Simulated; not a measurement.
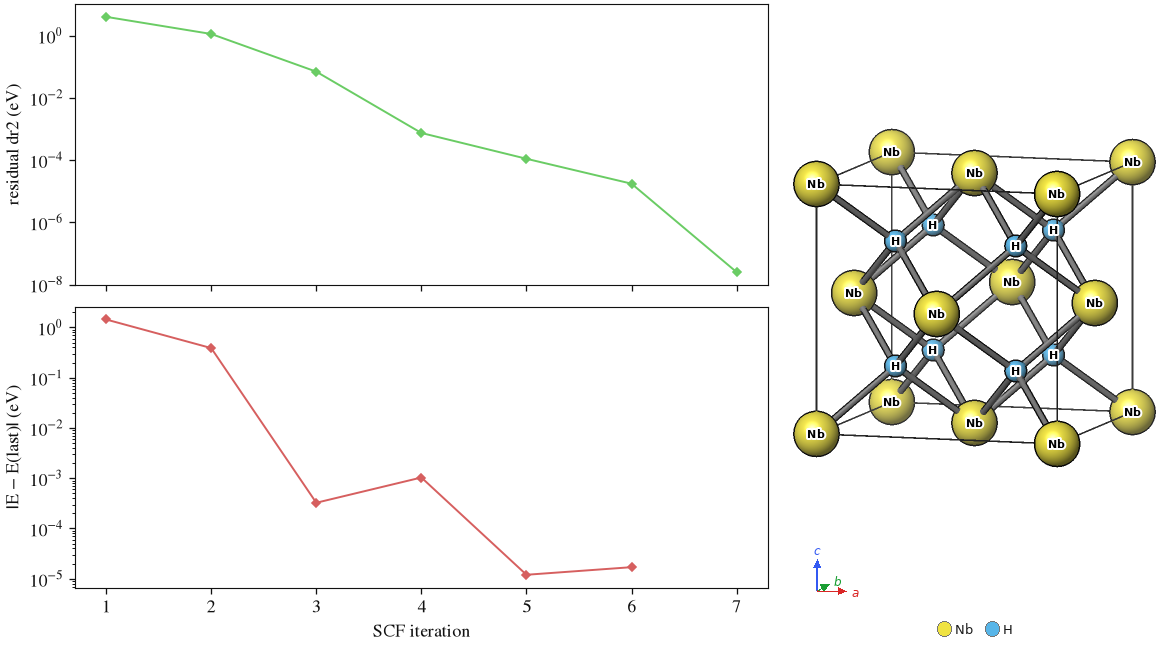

Beside the plot: the structure in its conventional cell.

The plot shows the SCF iterations of a calculation: density residual dr2, distance of the Harris–Foulkes energy from its last value.

NbH2 (3 atoms in the cell), run with an electronic-structure code.

```
crystal:
  lattice:
    - [0.0, 2.2815, 2.2815]
    - [2.2815, 0.0, 2.2815]
    - [2.2815, 2.2815, 0.0]
  atoms:
    - { symbol: Nb, position: [0.0, 0.0, 0.0] }
    - { symbol: H, position: [0.25, 0.25, 0.25] }
    - { symbol: H, position: [0.75, 0.75, 0.75] }
kpoints:
  mp_grid: { grid: [15, 15, 15] }
  band_path:
    path:
      - [0.0, 0.0, 0.0]
      - [0.5, 0.0, 0.5]
      - [0.625, 0.25, 0.625]
      - [0.375, 0.375, 0.75]
      - [0.0, 0.0, 0.0]
      - [0.5, 0.5, 0.5]
      - [0.5, 0.25, 0.75]
      - [0.5, 0.0, 0.5]
    npoints: 8
scf:
  occupations: { method: methfessel_paxton, width: 2.0 }
  max_iter: 50
hamiltonian:
  xc: pbe
  pseudopotentials: { kind: all_electron, datasets: crystal }
output:
  forces: true
  stress: true
  eigenvalues: true
  efg: { contact_densities: true }
```

Launched with:
```bash
dft run input.yaml --threads 1 --pin off --max-ram 3072MiB --backend cpu --events-out ev --progress --plain --runs-dir out
```

**How did this run end?**

Converged, in 7 iterations. The residual falls at every step.

**Read the residual at the first and at the last step drawn.**

It starts near 4 and ends near 2 × 10⁻⁸ eV.

**Is anything amiss with this input?**

The input holds a fault (a smearing of electronvolts). The SCF closed all the same, which doesn't make the results meaningful for the real system.

Cost: the run behind this (3 atoms in its input) took 13 s of wall time on one thread (processor not recorded). The program was a development build.
